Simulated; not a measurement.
# Electronic density of states of Ta₂CS₂ bilayer

Ta₂CS₂ bilayer, with a = 3.287 Å in the plane. Computed with r²SCAN (a plane-wave cutoff of 500 eV and 12 × 12 × 1 k-points). The curves are smoothed (Gaussian, σ = 0.12 eV). Zero is the Fermi level.

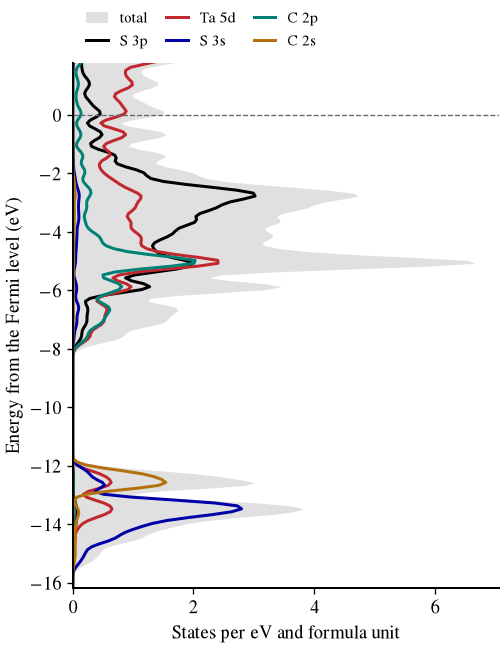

At the Fermi level the density of states is 1.4 states per eV and formula unit, a mix of Ta 5d (58 %) and S 3p (30 %). That is read off the smoothed curve; the run's unsmoothed value, 1.7, hangs more on the mesh. From the Fermi level filled states run without a break down to −8.1 eV; the lowest 1 eV of this range is a mix of Ta 5d (34 %), C 2p (30 %) and S 3p (17 %).

The run has no spin–orbit coupling, which matters for Ta.

Cost of the run (SCF, states at listed k-points, fields at the nuclei and DOS, r2SCAN, Ta2CS2, 10 atoms, k-mesh 12×12×1, cutoff 500 eV): 41 s of wall time on 4 threads of AMD EPYC 7R13 (Zen 3), shared host.
